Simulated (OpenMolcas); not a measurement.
# Au⁶⁺ among point charges: CASSCF and CASPT2 levels and susceptibility

How does a field of 6 point charges split the states of Au⁶⁺, and what χT follows?

Program: OpenMolcas 26.06. Level of theory: state-averaged CASSCF and CASPT2, spin-orbit coupling by RASSI with atomic mean-field integrals. These are calculated values, not measurements, unless marked.

### 1 The atom as given

```
Species                           : Au⁶⁺ (gold, Z = 79, 73 electrons)
Basis                             : ANO-RCC-VDZP [7s6p4d2f], 59 functions
Scalar Hamiltonian                : DKH2, point nucleus
Inactive shells                   : 1s 2s 2p 3s 3p 3d 4s 4p 4d 4f 5s 5p
Active space                      : 5 electrons in 5 orbitals (5d)
Some configurations of this space : 5d5
Orbitals                          : optimised for each spin and parity, averaged over all roots
```

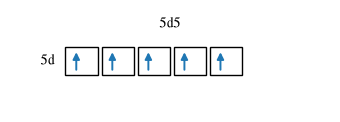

Outer shells as boxes.

The ion sits among 6 point charges of -1.7 e arranged as an octahedron (Oh), 2.07 Å from the ion.

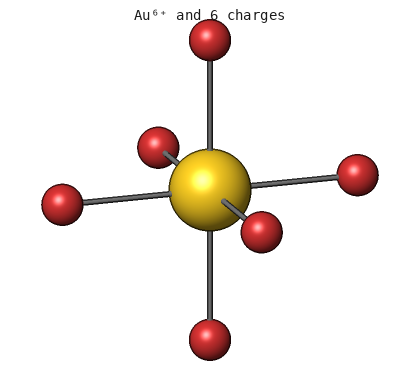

The ion and the point charges (red).

The work runs as a chain of OpenMolcas steps in one folder; each step below is one input file. Labels, J, g values, rates, χT and fits are worked out afterwards by a script from the matrices that RASSI stores. The input lists half of the charges; inversion (Group=XYZ) makes the rest.

### 2 GATEWAY and SEWARD: basis and integrals

Contents of a.inp:

```
&GATEWAY
Coord
1

Au 0.0 0.0 0.0
Basis=ANO-RCC-VDZP
Group=XYZ
NoMove
AngMom=0.0 0.0 0.0
AMFI
XField
3 Angstrom 0
2.070000 0.000000 0.000000 -1.700000
0.000000 2.070000 0.000000 -1.700000
0.000000 0.000000 2.070000 -1.700000
&SEWARD
```

The run is started by

```console
OMP_NUM_THREADS=1 MOLCAS_MEM=1689 MOLCAS_PROJECT=a pymolcas a.inp > a.log
```

Log:

```text
Basis set label: AU.ANO-RCC...7S6P4D2F.

      Electronic valence basis set:
      ------------------
      Associated Effective Charge  79.000000 au
      Associated Actual Charge     79.000000 au
      Nuclear Model: Point charge

      Shell  nPrim  nBasis  Cartesian Spherical Contaminant
         s      24       7        X
         p      21       6        X
         d      15       4                 X
         f      11       2                 X
                  Relativistic Douglas-Kroll-Hess integrals:
                    - DKH order of Hamiltonian: 2
                    - DKH order of Properties : 0
                  Atomic mean-field integrals
```

### 3 Reference wave functions, sextets of even parity, 1 root

Contents of a.inp:

```
&RASSCF
FileOrb=start.orb
Symmetry=1
Spin=6
nActEl=5 0 0
Inactive=15 19
Ras2=5 0
CIRoot=1 1 1
SDav=1
CIMx=300
Iter=120 100
PrWF=0.3
OrbListing=Nothing
MaxOrb=0
>>> COPY $Project.JobIph JOB001
```

The run is started by

```console
OMP_NUM_THREADS=1 MOLCAS_MEM=1689 MOLCAS_PROJECT=a pymolcas a.inp > a.log
```

start.orb holds the contracted functions of the basis, ordered by shell, or the orbitals of the step before.

Log:

```text
Wave function specifications:
      -----------------------------

      Number of closed shell electrons          68
      Number of electrons in active shells       5
      Max number of holes in RAS1 space          0
      Max nr of electrons in RAS3 space          0
      Number of inactive orbitals               34
      Number of active orbitals                  5
      Number of secondary orbitals              20
      Spin quantum number                      2.5
      State symmetry                             1
Orbital specifications:
      -----------------------

      Symmetry species                           1   2
                                                ag  au
      Frozen orbitals                            0   0
      Inactive orbitals                         15  19
      Active orbitals                            5   0
      RAS1 orbitals                              0   0
      RAS2 orbitals                              5   0
      RAS3 orbitals                              0   0
      Secondary orbitals                         7  13
      Deleted orbitals                           0   0
      Number of basis functions                 27  32
      Number of CSFs                             1
      Number of root(s) required                 1
      Iter CI   SX   CI       RASSCF       Energy    max ROT     max BLB   max BLB  Level Ln srch  Step   QN
          iter iter root      energy       change     param      element    value   shift minimum  type update
 Nr of preliminary CI iterations:   1
      Total energies have been shifted. Add               -18000.00 au
        1   1    6    1  -999.59409182    0.00E+00   2.34E-01*  20  27 1  6.72E-01*  0.00   0.00    SX    NO
        2   1    5    1 -1000.56076891   -9.67E-01*  3.78E-02   11  27 2 -1.28E-01*  0.00   0.00    SX    NO
        3   1    4    1 -1000.58900098   -2.82E-02*  1.09E-03    7  23 2  1.24E-02*  0.00   0.00    SX    NO
        4   1    4    1 -1000.58908230   -8.13E-05*  2.14E-04   19  25 2  1.65E-03*  0.00   0.00    SX    NO
        5   1    4    1 -1000.58908431   -2.01E-06*  8.23E-05   13  29 2  3.65E-04*  0.00   0.80    QN   YES
        6   1    3    1 -1000.58908448   -1.74E-07*  1.30E-06   19  25 2  9.96E-06   0.00   1.01    QN   YES
        7   1    2    1 -1000.58908448   -1.86E-10  -1.41E-07   19  22 2 -1.02E-06   0.00   1.06    QN   YES
      Convergence after  7 iterations
        8   1    2    1 -1000.58908448   -3.64E-11  -1.41E-07   15  22 1  2.60E-08   0.00   1.06    QN   YES
      Natural orbitals and occupation numbers for root  1
      sym 1:   1.000000   1.000000   1.000000   1.000000   1.000000
::    RASSCF root number  1 Total energy: -19000.58908448
```

### 4 CASSCF: quartets of even parity, 24 roots

Contents of a.inp:

```
&RASSCF
FileOrb=start.orb
Symmetry=1
Spin=4
nActEl=5 0 0
Inactive=15 19
Ras2=5 0
CIRoot=24 24 1
SDav=24
CIMx=300
Iter=120 100
PrWF=0.3
OrbListing=Nothing
MaxOrb=0
>>> COPY $Project.JobIph JOB002
```

Log (excerpt; [...] marks lines left out):

```text
[...]
      Number of active orbitals                  5
[...]
      Spin quantum number                      1.5
[...]
      Active orbitals                            5   0
[...]
      Number of CSFs                            24
      Number of root(s) required                24
[...]
      Convergence after  7 iterations
[...]
      Natural orbitals and occupation numbers for root  1
      sym 1:   1.007689   1.602317   0.391502   1.164392   0.834101
      Natural orbitals and occupation numbers for root  2
      sym 1:   1.349511   1.000372   0.652134   1.424885   0.573099
      Natural orbitals and occupation numbers for root  3
      sym 1:   1.569330   1.018135   0.812787   1.186939   0.412808
::    RASSCF root number  1 Total energy: -19000.45144165
::    RASSCF root number  2 Total energy: -19000.45144165
::    RASSCF root number  3 Total energy: -19000.45144165
[...]
::    RASSCF root number 21 Total energy: -19000.34566883
::    RASSCF root number 22 Total energy: -19000.34232631
::    RASSCF root number 23 Total energy: -19000.34232631
::    RASSCF root number 24 Total energy: -19000.34232631
```

### 5 Reference wave functions, doublets of even parity, 75 roots

Contents of a.inp:

```
&RASSCF
FileOrb=start.orb
Symmetry=1
Spin=2
nActEl=5 0 0
Inactive=15 19
Ras2=5 0
CIRoot=75 75 1
SDav=75
CIMx=300
Iter=120 100
PrWF=0.3
OrbListing=Nothing
MaxOrb=0
>>> COPY $Project.JobIph JOB003
```

The run is started by

```console
OMP_NUM_THREADS=1 MOLCAS_MEM=1689 MOLCAS_PROJECT=a pymolcas a.inp > a.log
```

Log (excerpt; [...] marks lines left out):

```text
[...]
      Number of active orbitals                  5
[...]
      Spin quantum number                      0.5
[...]
      Active orbitals                            5   0
[...]
      Number of CSFs                            75
      Number of root(s) required                75
[...]
      Convergence after  6 iterations
[...]
      Natural orbitals and occupation numbers for root  1
      sym 1:   1.647367   1.045697   0.375151   1.635905   0.295880
      Natural orbitals and occupation numbers for root  2
      sym 1:   1.663365   1.641981   0.355660   1.032825   0.306168
      Natural orbitals and occupation numbers for root  3
      sym 1:   1.674097   1.666252   0.311488   1.010327   0.337836
::    RASSCF root number  1 Total energy: -19000.39151740
::    RASSCF root number  2 Total energy: -19000.39151740
::    RASSCF root number  3 Total energy: -19000.39151740
[...]
::    RASSCF root number 27 Total energy: -19000.33301138
::    RASSCF root number 28 Total energy: -19000.33301138
::    RASSCF root number 29 Total energy: -19000.33235650
::    RASSCF root number 30 Total energy: -19000.33235650
```

### 6 State interaction with spin-orbit coupling

Contents of a.inp:

```
&RASSI
NrOfJobIphs=3 1 24 75
1
1 2 3 4 5 6 7 8 9 10 11 12 13 14 15 16 17 18 19 20 21 22 23 24
1 2 3 4 5 6 7 8 9 10 11 12 13 14 15 16 17 18 19 20 21 22 23 24 25 26 27
28 29 30 31 32 33 34 35 36 37 38 39 40 41 42 43 44 45 46 47 48 49 50 51
52 53 54 55 56 57 58 59 60 61 62 63 64 65 66 67 68 69 70 71 72 73 74 75
IphNames
JOB001
JOB002
JOB003
EJob
SpinOrbit
DIPRint=1.0
SOCoupling=1000.0
Subsets=2
Property=9
'ANGMOM' 1 'ANGMOM' 2 'ANGMOM' 3 'MLTPL  1' 1 'MLTPL  1' 2 'MLTPL  1' 3
'AMFI' 1 'AMFI' 2 'AMFI' 3
SOProperty=3
'ANGMOM' 1 'ANGMOM' 2 'ANGMOM' 3
```

Log:

```text
SPIN-FREE ENERGIES:
  (Shifted by EMIN (a.u.) =     -19000.5890844806)

 SF State       Relative EMIN(au)   Rel lowest level(eV)    D:o, cm**(-1)      L_eff

     1             0.0000000000        0.0000000000              0.0000         0.0
     2             0.1376428336        3.7454523089          30209.1102         3.6
     3             0.1376428336        3.7454523089          30209.1102         3.6
     4             0.1376428336        3.7454523089          30209.1102         3.6
     5             0.1444938858        3.9318789368          31712.7423         4.0
     6             0.1444938858        3.9318789368          31712.7423         4.0
     7             0.1444938858        3.9318789368          31712.7423         4.0
     8             0.1462244002        3.9789686312          32092.5463         4.0
     9             0.1462244002        3.9789686312          32092.5463         4.0
    10             0.1463752155        3.9830725249          32125.6465         4.0
    11             0.1762738741        4.7966564734          38687.6435         2.1
    12             0.1762738741        4.7966564734          38687.6435         2.1
    13             0.1762738741        4.7966564734          38687.6435         2.1
    14             0.1794108315        4.8820174316          39376.1261         2.0
    15             0.1794108315        4.8820174316          39376.1261         2.0
    16             0.1794555096        4.8832331849          39385.9318         1.9
    17             0.1794555096        4.8832331849          39385.9318         1.9
    18             0.1794555096        4.8832331849          39385.9318         1.9
    26             0.1975670822        5.3760741826          43360.9625         5.5
    27             0.1975670822        5.3760741826          43360.9625         5.5
    28             0.1975670822        5.3760741826          43360.9625         5.5
    29             0.2033295402        5.5328786531          44625.6759         5.7
    30             0.2042719541        5.5585230409          44832.5118         5.8
    31             0.2042719541        5.5585230409          44832.5118         5.8
    32             0.2042719541        5.5585230409          44832.5118         5.8
    33             0.2063728979        5.6156926350          45293.6157         5.8
    34             0.2063728979        5.6156926350          45293.6157         5.8
    35             0.2063728979        5.6156926350          45293.6157         5.8
    36             0.2083096904        5.6683954455          45718.6925         6.0
    37             0.2083096904        5.6683954455          45718.6925         6.0
    38             0.2102625167        5.7215345549          46147.2883         6.0
    39             0.2272354214        6.1833908218          49872.4104         3.5
    40             0.2272354214        6.1833908218          49872.4104         3.5
    41             0.2272354214        6.1833908218          49872.4104         3.5
    42             0.2341549173        6.3716798949          51391.0641         2.8
    43             0.2341549173        6.3716798949          51391.0641         2.8
    44             0.2414038113        6.5689323509          52982.0125         3.4
    45             0.2414038113        6.5689323509          52982.0125         3.4
    46             0.2414038113        6.5689323509          52982.0125         3.4
    19             0.2423511440        6.5947105870          53189.9280         3.0
Eigenvalues of complex Hamiltonian:
   -----------------------------------
  (Shifted by EMIN (a.u.) =     -19000.5890844806)

 SO State       Relative EMIN(au)   Rel lowest level(eV)    D:o, cm**(-1)     J-value

     1            -0.0350699394        0.0000000000              0.0000         2.0
     2            -0.0350699394        0.0000000000              0.0000         2.0
     3            -0.0343376427        0.0199268089            160.7206         1.7
     4            -0.0343376427        0.0199268089            160.7206         2.1
     5            -0.0343376427        0.0199268089            160.7206         1.9
     6            -0.0343376427        0.0199268089            160.7206         2.2
     7             0.0564323453        2.4899040107          20082.4302         2.1
     8             0.0564323453        2.4899040107          20082.4302         2.1
     9             0.0688789536        2.8285934778          22814.1450         1.9
    10             0.0688789536        2.8285934783          22814.1450         2.2
    11             0.0688789536        2.8285934783          22814.1450         2.2
    12             0.0688789536        2.8285934778          22814.1450         1.9
    13             0.1028986653        3.7543169919          30280.6087         2.8
    14             0.1028986653        3.7543169919          30280.6087         2.8
    15             0.1034923150        3.7704710250          30410.8997         3.0
    16             0.1034923150        3.7704710250          30410.8997         3.0
    17             0.1034923150        3.7704710253          30410.8997         2.8
    18             0.1034923150        3.7704710253          30410.8997         2.8
    19             0.1054452110        3.8236120321          30839.5108         2.8
    20             0.1054452110        3.8236120324          30839.5108         3.2
    21             0.1054452110        3.8236120321          30839.5108         2.8
    22             0.1054452110        3.8236120324          30839.5108         3.2
    23             0.1057761283        3.8326167499          30912.1388         2.7
    24             0.1057761283        3.8326167499          30912.1388         2.7
    25             0.1127134680        4.0213913788          32434.7089         4.2
    26             0.1127134680        4.0213913788          32434.7089         4.2
    27             0.1135694639        4.0446842160          32622.5783         3.6
    28             0.1135694639        4.0446842160          32622.5783         3.6
    29             0.1135694639        4.0446842158          32622.5783         3.7
    30             0.1135694639        4.0446842158          32622.5783         3.7
    31             0.1158070060        4.1055708365          33113.6620         4.3
    32             0.1158070060        4.1055708365          33113.6620         4.3
    33             0.1169062819        4.1354836586          33354.9252         3.9
    34             0.1169062819        4.1354836586          33354.9252         3.9
    35             0.1169062819        4.1354836585          33354.9251         3.9
    36             0.1169062819        4.1354836585          33354.9251         3.9
    37             0.1202626506        4.2268151022          34091.5629         3.1
    38             0.1202626505        4.2268151019          34091.5629         3.0
    39             0.1202626506        4.2268151022          34091.5629         3.1
    40             0.1202626505        4.2268151019          34091.5629         3.0
    41             0.1218481322        4.2699582567          34439.5359         3.2
Weights of the five most important spin-orbit-free states for each spin-orbit state.

 SO State  Total energy (au)           Spin-free states, spin, and weights
 -------------------------------------------------------------------------------------------------------
    1        -0.035070       1 2.5  0.7766   18 1.5  0.0392   16 1.5  0.0392   17 1.5  0.0392    3 1.5  0.0189
    2        -0.035070       1 2.5  0.7766   16 1.5  0.0392   18 1.5  0.0392   17 1.5  0.0392    2 1.5  0.0189
    3        -0.034338       1 2.5  0.7927   18 1.5  0.0512   17 1.5  0.0430   16 1.5  0.0305    2 1.5  0.0216
    4        -0.034338       1 2.5  0.7927   16 1.5  0.0487   17 1.5  0.0402   18 1.5  0.0358    4 1.5  0.0191
    5        -0.034338       1 2.5  0.7927   18 1.5  0.0470   17 1.5  0.0451   16 1.5  0.0326    2 1.5  0.0215
    6        -0.034338       1 2.5  0.7927   16 1.5  0.0544   17 1.5  0.0380   18 1.5  0.0324    4 1.5  0.0216
    7         0.056432       1 2.5  0.1041   39 0.5  0.0685   41 0.5  0.0685   40 0.5  0.0685   50 0.5  0.0599
    8         0.056432       1 2.5  0.1041   39 0.5  0.0685   41 0.5  0.0685   40 0.5  0.0685   50 0.5  0.0599
    9         0.068879      43 0.5  0.0806    1 2.5  0.0791   11 1.5  0.0697   46 0.5  0.0611   12 1.5  0.0567
   10         0.068879      13 1.5  0.0837   42 0.5  0.0805    1 2.5  0.0791    2 1.5  0.0532   44 0.5  0.0500
   11         0.068879      13 1.5  0.0837   42 0.5  0.0807    1 2.5  0.0791    2 1.5  0.0538   44 0.5  0.0495
   12         0.068879      43 0.5  0.0807    1 2.5  0.0791   11 1.5  0.0694   46 0.5  0.0610   12 1.5  0.0571
```

These steps: 23 s of run time, 1 thread, shared host.

Spin-free states, with their symmetry labels:

```csv
state,degeneracy,E (cm-1),free-ion L (%)
6A1,1,0,S (100)
4T1,3,30209,G (80)
4T2,3,31713,G (98)
4E,2,32093,G (100)
4A1,1,32126,G (100)
4T2,3,38688,D (96)
4E,2,39376,D (100)
4T1,3,39386,P (81)
2T2,3,43361,I (73)
2A2,1,44626,I (86)
2T1,3,44833,I (89)
2T2,3,45294,I (91)
2E,2,45719,I (97)
2A1,1,46147,I (100)
2T2,3,49872,D (53)
2E,2,51391,D (81)
2T1,3,52982,F (74)
4T1,3,53190,F (99)
4A2,1,53424,F (100)
4T2,3,54157,F (95)
2T2,3,54404,F (32)
2A2,1,54735,F (86)
2T1,3,56202,H (75)
2E,2,56345,G (60)
```

With spin-orbit coupling:

```csv
E (cm-1),Degeneracy,Label,2S+1,g
0.0,2,Γ7,6,3.16 3.16 3.16
160.7,4,Γ8,6,
20082,2,Γ7,4,1.90 1.90 1.90
22814,4,Γ8,4,
30281,2,Γ7,4,3.17 3.17 3.17
30411,4,Γ8,4,
30840,4,Γ8,4,
30912,2,Γ6,4,2.14 2.14 2.14
32435,2,Γ7,4,3.95 3.95 3.95
32623,4,Γ8,4,
33114,2,Γ6,4,4.23 4.23 4.23
33355,4,Γ8,4,
34092,4,Γ8,4,
34440,2,Γ6,4,3.30 3.30 3.30
34734,4,Γ8,4,
35276,4,Γ8,4,
36027,2,Γ7,4,2.00 2.00 2.00
39062,2,Γ6,4,1.95 1.95 1.95
41493,2,Γ6,4,2.80 2.80 2.80
42561,4,Γ8,4,
44053,2,Γ7,4,1.70 1.70 1.70
45342,4,Γ8,4,
45562,2,Γ7,4,0.05 0.05 0.05
47369,4,Γ8,2,
```

The table of states holds 24 of 43 computed; the rest, higher up, is left out. Principal g values are given for doublets only; a zero marks a field direction without first-order Zeeman splitting.

Powder χT (cm³ K/mol): 0.99 at 2 K, 1.06 at 5 K, 1.19 at 10 K, 1.45 at 20 K, 2.22 at 50 K, 3.14 at 100 K, 3.53 at 150 K, 3.70 at 200 K, 3.79 at 250 K, 3.84 at 300 K.

A ligand-field fit to the states below 45000 cm-1 gives 10Dq = 4041 cm-1, B = 1035 cm-1 and C = 4343 cm-1 (C/B = 4.20), with a deviation of 27 cm-1.

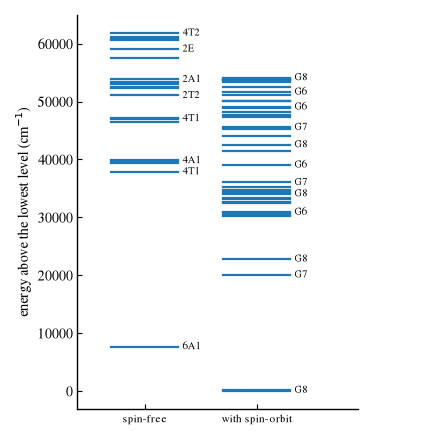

The states in the field without (left) and with (right) spin-orbit coupling.

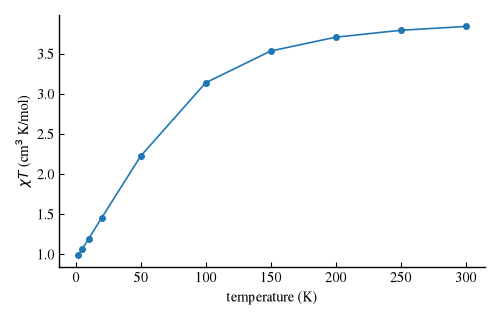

χT against temperature.

[end of part 1 of 2]

Cost: of two timed runs behind this, the shorter needed 6.7 s of wall time and the longer 23 s, on one thread (processor not recorded).
